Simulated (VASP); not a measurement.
# CrB2: magnetic orders, part 2 of 3

Aim: compare collinear orders of CrB2. The start is a cell from a database of measured crystal structures.

VASP 6.6.1, plane waves and PAW; the level of theory is named at each step.

So far, largest spin moment in the PAW sphere (μB): step 2 (magnetic order, 3 atoms, start order ferro) 1.12.

## 3. Magnetic order, 6 atoms, start order antiferro q=(0,1/2,0)

This step: PBEsol, spin-polarised, from moments of both signs; plane waves and PAW (Cr_pv, B) (VASP 6.6.1).

System of this step: CrB2. The structure is hexagonal, space group P6/mmm (No. 191). Conventional cell: a = 2.970 Å, b = 2.970 Å, c = 3.070 Å, α = 90.00°, β = 90.00°, γ = 120.00°. Nearest to Cr lie 12 B at 2.30 Å. B has 3 B at 1.71 Å and 6 Cr at 2.30 Å nearest. Farther neighbours are not listed.

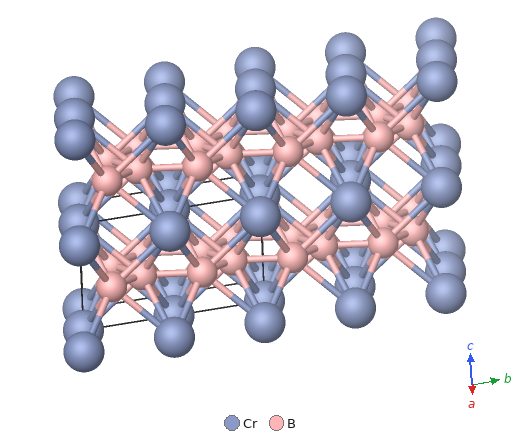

The cell of this step (chromium light blue, boron pink). 2×2×2 cells are drawn. Some periodic images of atoms are drawn too.

INCAR reads:

```
SYSTEM = CrB2
PREC = Accurate
ENCUT = 390
EDIFF = 1E-06
NELM = 150
ISMEAR = -1
SIGMA = 0.05
LREAL = .FALSE.
ALGO = Normal
GGA = PS
NBANDS = 27
ISPIN = 2
MAGMOM = 2.5 -2.5 0 0 0 0
LMAXMIX = 4
LORBIT = 11
LWAVE = .FALSE.
LCHARG = .TRUE.
KPAR = 4
AMIX = 0.2
BMIX = 1E-04
AMIX_MAG = 0.8
BMIX_MAG = 1E-04
```

POSCAR reads:

```
CrB2
1.0
    2.9700000000      0.0000000000      0.0000000000
   -2.9700000000      5.1441908984      0.0000000000
    0.0000000000      0.0000000000      3.0700000000
Cr B
2 4
Direct
    0.0000000000      0.0000000000      0.0000000000
    0.0000000000      0.5000000000      0.0000000000
    0.3333333333      0.3333333334      0.5000000000
    0.3333333333      0.8333333333      0.5000000000
    0.6666666667      0.1666666666      0.5000000000
    0.6666666667      0.6666666666      0.5000000000
```

KPOINTS reads:

```
Automatic mesh
0
Gamma
14 7 12
0 0 0
```

The projector-augmented-wave data sets are Cr_pv and B (PBE family, release 64).

Run with:

```
> mpirun -np 4 vasp_std
```

What it wrote:

```text
[banner, memory and clock lines left out]
running    4 mpi-ranks, on    1 nodes
 distrk:  each k-point on    1 cores,    4 groups
 distr:  one band on    1 cores,    1 groups

 POSCAR found type information on POSCAR CrB
 POSCAR found :  2 types and       6 ions
 [... a notice as in an earlier step ...]

 LDA part: xc-table for (Slater+PW92), standard interpolation
 POSCAR, INCAR and KPOINTS ok, starting setup
 FFT: planning ... GRIDC
 FFT: planning ... GRID_SOFT
 FFT: planning ... GRID
 WAVECAR not read
 entering main loop
       N       E                     dE             d eps       ncg     rms          rms(c)
DAV:   1     0.294887096909E+03    0.29489E+03   -0.15939E+04 24520   0.119E+03
DAV:   2    -0.430534394588E+02   -0.33794E+03   -0.32500E+03 24437   0.385E+02
DAV:   3    -0.620354445284E+02   -0.18982E+02   -0.18501E+02 29494   0.960E+01
DAV:   4    -0.624593333825E+02   -0.42389E+00   -0.42087E+00 29171   0.131E+01
DAV:   5    -0.624700299474E+02   -0.10697E-01   -0.10689E-01 32094   0.202E+00    0.350E+01
DAV:   6    -0.507296113272E+02    0.11740E+02   -0.55477E+01 30882   0.562E+01    0.829E+00
DAV:   7    -0.509163549192E+02   -0.18674E+00   -0.27445E+00 26887   0.118E+01    0.770E+00
DAV:   8    -0.508851426753E+02    0.31212E-01   -0.70679E-02 33700   0.180E+00    0.529E+00
DAV:   9    -0.508597723828E+02    0.25370E-01   -0.96150E-02 26507   0.314E+00    0.156E+00
DAV:  10    -0.508615241881E+02   -0.17518E-02   -0.59598E-03 31047   0.660E-01    0.493E-01
DAV:  11    -0.508602337136E+02    0.12905E-02   -0.29333E-03 28098   0.394E-01    0.271E-01
DAV:  12    -0.508598808706E+02    0.35284E-03   -0.11626E-03 28937   0.276E-01    0.113E-01
DAV:  13    -0.508598575405E+02    0.23330E-04   -0.15912E-04 31036   0.989E-02    0.343E-02
DAV:  14    -0.508598516770E+02    0.58635E-05   -0.14352E-05 32073   0.228E-02    0.151E-02
DAV:  15    -0.508598500637E+02    0.16133E-05   -0.30440E-06 20881   0.116E-02    0.755E-03
DAV:  16    -0.508598495365E+02    0.52712E-06   -0.13473E-06 16119   0.671E-03
   1 F= -.50859850E+02 E0= -.50846379E+02  d E =-.269408E-01  mag=    -0.0000
```

It took 2.2 min on 4 MPI ranks of Intel Xeon Platinum 8488C (Sapphire Rapids), shared host; peak memory 1.4 GiB; 8.7 min of CPU time.

Parts of OUTCAR (step 3):

```text
  LATTYP: Found a simple orthorhombic cell.
 ALAT       =     2.9700000000
 B/A-ratio  =     1.0336700337
 C/A-ratio  =     1.7320508075

 Subroutine GETGRP returns: Found  8 space group operations
 (whereof  8 operations were pure point group operations)

The static configuration has the point symmetry D_2h.

 Found    224 irreducible k-points:

   k-points           NKPTS =    224   k-points in BZ     NKDIM =    224   number of bands    NBANDS=     27

   dimension x,y,z NGX =    20 NGY =   40 NGZ =   20
   dimension x,y,z NGXF=    40 NGYF=   80 NGZF=   40

   ENCUT  =  390.0 eV  28.66 Ry    5.35 a.u.   4.78  9.56  4.94*2*pi/ulx,y,z

   NELECT =      36.0000    total number of electrons

 E-fermi :  10.3005

 spin component 1
 k-point     1 :       0.0000    0.0000    0.0000
  band No.  band energies     occupation
    ...
     14       6.7278      1.00000
     15       7.4257      1.00000
     16       7.4921      1.00000
     17       9.5410      1.00000
     18      10.1995      0.88292
     19      10.5139      0.01383
     20      10.6754      0.00055
     21      11.3779      0.00000
     22      12.7026      0.00000
     23      12.7637      0.00000
    ...

 k-point     2 :       0.0714    0.0000    0.0000
  band No.  band energies     occupation
    ...
     14       6.9540      1.00000
     15       7.3691      1.00000
     16       7.7918      1.00000
     17       9.4328      1.00000
     18      10.2128      0.85267
     19      10.5862      0.00329
     20      10.5956      0.00273
     21      11.3008      0.00000
     22      12.3331      0.00000
     23      12.3924      0.00000
    ...

 k-point     3 :       0.1429   -0.0000    0.0000
  band No.  band energies     occupation
    ...
     15       7.1087      1.00000
     16       8.4757      1.00000
     17       9.0872      1.00000
     18      10.1457      0.95680
     19      10.2986      0.50985
     20      11.0648      0.00000
     21      11.1567      0.00000
     22      11.7016      0.00000
     23      11.7832      0.00000
     24      14.4270      0.00000
    ...

 k-point     4 :       0.2143   -0.0000    0.0000
  band No.  band energies     occupation
    ...
     15       7.1893      1.00000
     16       8.7693      1.00000
     17       8.9991      1.00000
     18       9.9214      0.99949
     19      10.0548      0.99271
     20      11.0284      0.00000
     21      11.2873      0.00000
     22      11.3306      0.00000
     23      11.7681      0.00000
     24      14.8046      0.00000
    ...

  Total       -2.8234507     -3.5330792     -3.7529405      0.0000000      0.0000000      0.0000000
  in kB      -96.4448153   -120.6846554   -128.1947849      0.0000000      0.0000000      0.0000000
  external PRESSURE =    -115.1080852 kB  Pullay stress =       0.0000000 kB

  energy-cutoff  :      390.00
  volume of cell :       46.90
      direct lattice vectors                 reciprocal lattice vectors
     2.970000000  0.000000000  0.000000000     0.336700337  0.194394030  0.000000000
    -2.970000000  5.144190898  0.000000000     0.000000000  0.194394030  0.000000000
     0.000000000  0.000000000  3.070000000     0.000000000  0.000000000  0.325732899

 POSITION                                       TOTAL-FORCE (eV/Angst)
 -----------------------------------------------------------------------------------
      0.00000      0.00000      0.00000        -0.000000     -0.000000      0.000000
     -1.48500      2.57210      0.00000         0.000000     -0.000000      0.000000
     -0.00000      1.71473      1.53500        -0.000000     -0.000427      0.000000
     -1.48500      4.28683      1.53500        -0.000000     -0.000427      0.000000
      1.48500      0.85737      1.53500        -0.000000      0.000427     -0.000000
      0.00000      3.42946      1.53500        -0.000000      0.000427     -0.000000
 -----------------------------------------------------------------------------------
    total drift:                               -0.000000      0.000000      0.000000

  FREE ENERGIE OF THE ION-ELECTRON SYSTEM (eV)
  ---------------------------------------------------
  free  energy   TOTEN  =       -50.8598495365 eV

  energy  without entropy=      -50.8329087169  energy(sigma->0) =      -50.84637913

 total charge
# of ion       s       p       d       tot
------------------------------------------
    1        0.273   6.350   4.359  10.982
    2        0.273   6.350   4.359  10.982
    3        0.683   1.334   0.000   2.017
    4        0.683   1.334   0.000   2.017
    5        0.683   1.334   0.000   2.017
    6        0.683   1.334   0.000   2.017
--------------------------------------------------
tot          3.277  18.038   8.718  30.034

 magnetization (x)
# of ion       s       p       d       tot
------------------------------------------
    1        0.010   0.015   1.235   1.260
    2       -0.010  -0.015  -1.235  -1.260
    3        0.002   0.009   0.000   0.011
    4       -0.002  -0.009   0.000  -0.011
    5       -0.002  -0.009   0.000  -0.011
    6        0.002   0.009   0.000   0.011
--------------------------------------------------
tot          0.000   0.000   0.000   0.000

[... 6 further parts left out ...]
```

The magnetic state follows from one typed start and may not be the lowest.

Numbers from this step:

* electronic cycles: 16
* electrons: 36
* free energy (TOTEN): -50.8598 eV
* energy at zero smearing: -50.8464 eV
* Fermi energy: 10.30 eV

Spin moment in the PAW sphere by atom:

```tsv
atom	spin moment in the PAW sphere (μB)
Cr1	1.26
Cr2	-1.26
B3	0.01
B4	-0.01
B5	-0.01
B6	0.01
```

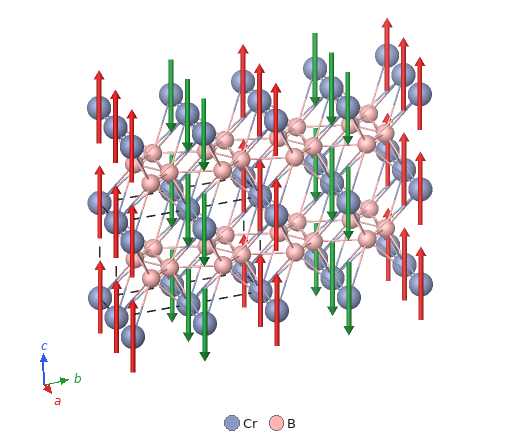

Spin moment in the PAW sphere as arrows, the longest 1.26 μB. Up and down stand for the sign. Arrows give size and sign along the axis of quantisation, drawn up and down the page. The two directions have two colours. 2×2×2 cells are drawn. Some periodic images of atoms are drawn too.

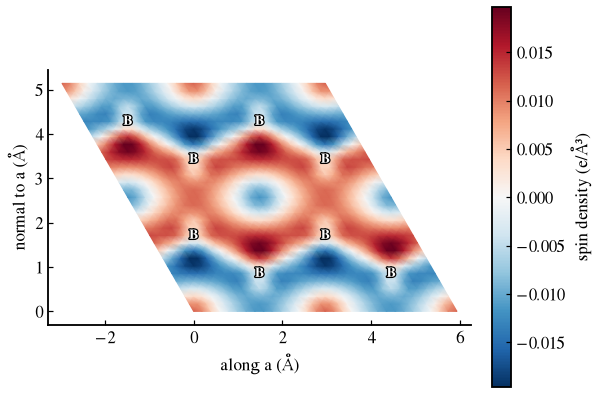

Spin density in the ab plane at fractional z = 0.500, with atoms of B within 0.2 Å of it.

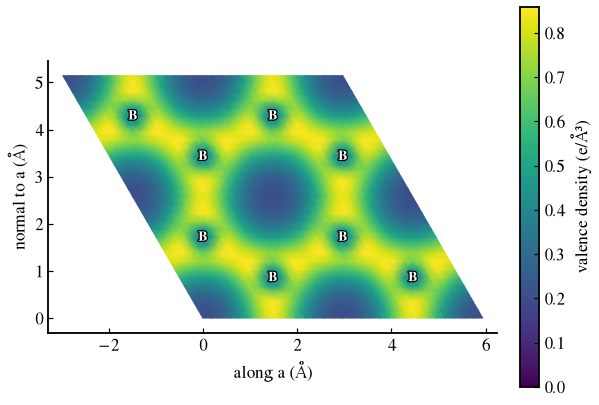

Valence density in the ab plane at fractional z = 0.500, with atoms of B within 0.2 Å of it. It is the smooth field of the valence electrons, not physical close to the nuclei.

The largest moment at the end is 1.26 μB, and the moments of the cell sum to 0.00 μB.

## 4. Magnetic order, 6 atoms, start order antiferro q=(0,1/2,1/2)

INCAR, as its differences from that of step 3:

```diff
@@ -16,3 +16,3 @@
 LWAVE = .FALSE.
-LCHARG = .TRUE.
+LCHARG = .FALSE.
 KPAR = 4
```

POSCAR reads:

```
CrB2
1.0
    2.9700000000      0.0000000000      0.0000000000
   -2.9700000000      5.1441908984      0.0000000000
   -1.4850000000      2.5720954492      3.0700000000
Cr B
2 4
Direct
    0.0000000000      0.0000000000      0.0000000000
    0.0000000000      0.5000000000      0.0000000000
    0.3333333333      0.0833333333      0.5000000000
    0.3333333333      0.5833333333      0.5000000000
    0.6666666667      0.9166666666      0.5000000000
    0.6666666667      0.4166666666      0.5000000000
```

KPOINTS reads:

```
Automatic mesh
0
Gamma
14 14 14
0 0 0
```

Run with:

```
> mpirun -np 4 vasp_std
```

What it wrote:

```text
[... set-up lines as in an earlier step ...]
 entering main loop
       N       E                     dE             d eps       ncg     rms          rms(c)
DAV:   1     0.294904783918E+03    0.29490E+03   -0.15951E+04 46856   0.119E+03
DAV:   2    -0.432417929411E+02   -0.33815E+03   -0.32552E+03 46594   0.385E+02
DAV:   3    -0.620509078109E+02   -0.18809E+02   -0.18331E+02 55998   0.957E+01
DAV:   4    -0.624748095632E+02   -0.42390E+00   -0.42021E+00 56467   0.130E+01
[...]
DAV:  14    -0.507664855225E+02    0.12559E-05   -0.11150E-05 58182   0.222E-02    0.157E-02
DAV:  15    -0.507664837845E+02    0.17380E-05   -0.50042E-06 51756   0.136E-02    0.928E-03
DAV:  16    -0.507664833926E+02    0.39190E-06   -0.17468E-06 30760   0.818E-03
   1 F= -.50766483E+02 E0= -.50747973E+02  d E =-.370203E-01  mag=     0.0000
```

Wall time 5.2 min (4 MPI ranks); peak memory 2.3 GiB.

Parts of OUTCAR (step 4):

```text
  Total       -1.3903455     -3.0007740     -5.2248743      0.0000000      0.0000000      0.0000000
  in kB      -47.4921045   -102.5019114   -178.4738230      0.0000000      0.0000000      0.0000000
  external PRESSURE =    -109.4892796 kB  Pullay stress =       0.0000000 kB

 POSITION                                       TOTAL-FORCE (eV/Angst)
 -----------------------------------------------------------------------------------
      0.00000      0.00000      0.00000        -0.000000     -0.000000      0.000000
     -1.48500      2.57210      0.00000        -0.000000     -0.000000     -0.000000
      0.00000      1.71473      1.53500        -0.000000     -0.066543      0.000000
     -1.48500      4.28683      1.53500        -0.000000     -0.066543      0.000000
     -1.48500      6.00156      1.53500         0.000000      0.066543     -0.000000
      0.00000      3.42946      1.53500         0.000000      0.066543     -0.000000
 -----------------------------------------------------------------------------------
    total drift:                               -0.000000      0.000000      0.000000

  FREE ENERGIE OF THE ION-ELECTRON SYSTEM (eV)
  ---------------------------------------------------
  free  energy   TOTEN  =       -50.7664833926 eV

  energy  without entropy=      -50.7294630504  energy(sigma->0) =      -50.74797322

 magnetization (x)
# of ion       s       p       d       tot
------------------------------------------
    1        0.005   0.012   1.277   1.294
    2       -0.005  -0.012  -1.277  -1.294
    3        0.000   0.000   0.000   0.000
    4        0.000   0.000   0.000   0.000
    5        0.000   0.000   0.000   0.000
    6        0.000   0.000   0.000   0.000
--------------------------------------------------
tot          0.000   0.000   0.000   0.000

[... 3 further parts left out ...]
[key lines of the parts left out:]
E-fermi :  10.3787
```

Spin moment in the PAW sphere by atom:

```tsv
atom	spin moment in the PAW sphere (μB)
Cr1	1.29
Cr2	-1.29
B3	0.00
B4	0.00
B5	0.00
B6	0.00
```

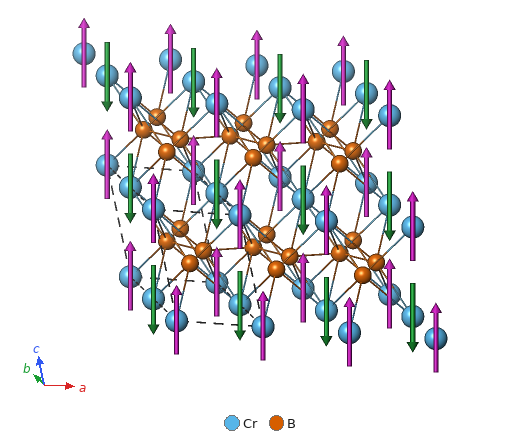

Spin moment in the PAW sphere as arrows, the longest 1.29 μB. Up and down stand for the sign. Arrows give size and sign along the axis of quantisation, drawn up and down the page. The two directions have two colours. Bonds to atoms that aren't drawn are left out. 3×1×2 cells are drawn. Some periodic images of atoms are drawn too.

The largest moment at the end is 1.29 μB, and the moments of the cell sum to 0.00 μB.

## 5. Magnetic order, 6 atoms, start order antiferro q=(0,0,1/2)

INCAR is that of step 4.

POSCAR reads:

```
CrB2
1.0
    2.9700000000      0.0000000000      0.0000000000
   -1.4850000000      2.5720954492      0.0000000000
    0.0000000000      0.0000000000      6.1400000000
Cr B
2 4
Direct
    0.0000000000      0.0000000000      0.0000000000
    0.0000000000      0.0000000000      0.5000000000
    0.3333333333      0.6666666667      0.2500000000
    0.3333333333      0.6666666667      0.7500000000
    0.6666666667      0.3333333333      0.2500000000
    0.6666666667      0.3333333333      0.7500000000
```

KPOINTS reads:

```
Automatic mesh
0
Gamma
14 14 6
0 0 0
```

Run with:

```
> mpirun -np 4 vasp_std
```

What it wrote:

```text
[... set-up lines as in an earlier step ...]
 entering main loop
       N       E                     dE             d eps       ncg     rms          rms(c)
DAV:   1     0.295132856765E+03    0.29513E+03   -0.15963E+04 10464   0.119E+03
DAV:   2    -0.430240970218E+02   -0.33816E+03   -0.32560E+03 10504   0.386E+02
DAV:   3    -0.619699979158E+02   -0.18946E+02   -0.18474E+02 12508   0.958E+01
DAV:   4    -0.624202974756E+02   -0.45030E+00   -0.44586E+00 12342   0.132E+01
[...]
DAV:  13    -0.507424010472E+02    0.68971E-04   -0.16270E-04 13474   0.107E-01    0.733E-02
DAV:  14    -0.507423839015E+02    0.17146E-04   -0.73437E-05 11590   0.726E-02    0.181E-02
DAV:  15    -0.507423843591E+02   -0.45762E-06   -0.59967E-06 13165   0.149E-02
   1 F= -.50742384E+02 E0= -.50716089E+02  d E =-.525908E-01  mag=     0.0000
```

Elapsed: 54 s, on 4 MPI ranks; peak memory 0.94 GiB.

Parts of OUTCAR (step 5):

```text
  Total       -1.6755283     -1.6755283     -6.5739428      0.0000000      0.0000000      0.0000000
  in kB      -57.2335188    -57.2335188   -224.5559680      0.0000000      0.0000000      0.0000000
  external PRESSURE =    -113.0076686 kB  Pullay stress =       0.0000000 kB

 POSITION                                       TOTAL-FORCE (eV/Angst)
 -----------------------------------------------------------------------------------
      0.00000      0.00000      0.00000         0.000000     -0.000000      0.000000
      0.00000      0.00000      3.07000         0.000000     -0.000000      0.000000
     -0.00000      1.71473      1.53500        -0.000000      0.000000     -0.000000
     -0.00000      1.71473      4.60500        -0.000000      0.000000      0.000000
      1.48500      0.85737      1.53500         0.000000     -0.000000      0.000000
      1.48500      0.85737      4.60500        -0.000000     -0.000000      0.000000
 -----------------------------------------------------------------------------------
    total drift:                               -0.000000      0.000000      0.000000

  FREE ENERGIE OF THE ION-ELECTRON SYSTEM (eV)
  ---------------------------------------------------
  free  energy   TOTEN  =       -50.7423843591 eV

  energy  without entropy=      -50.6897935356  energy(sigma->0) =      -50.71608895

 magnetization (x)
# of ion       s       p       d       tot
------------------------------------------
    1        0.006   0.008   1.229   1.242
    2       -0.006  -0.008  -1.229  -1.242
    3        0.000   0.000   0.000   0.000
    4        0.000   0.000   0.000   0.000
    5        0.000   0.000   0.000   0.000
    6        0.000   0.000   0.000   0.000
--------------------------------------------------
tot          0.000   0.000   0.000   0.000

[... 3 further parts left out ...]
[key lines of the parts left out:]
E-fermi :  10.2760
```

The largest moment at the end is 1.24 μB, and the moments of the cell sum to 0.00 μB.

(Part 2 of 3 ends here.)

[Lines on the potential files, build, host, timing and source positions are cut from VASP's logs without a mark.]

[Logs are printed without paths, hosts, clocks, repeated set-up lines and the standing remarks that a program may print on its own settings, such as how far it seeks lower states.]

[Hosts, paths, dates, database ids (printed as entryN), source tags and the programs' standing remarks are cut or masked in the printed files.]

[Runs that stopped without an error message from VASP are left out.]

[In band tables of VASP the shares of atoms and orbitals are scaled to a sum of 1 inside the atoms' spheres.]
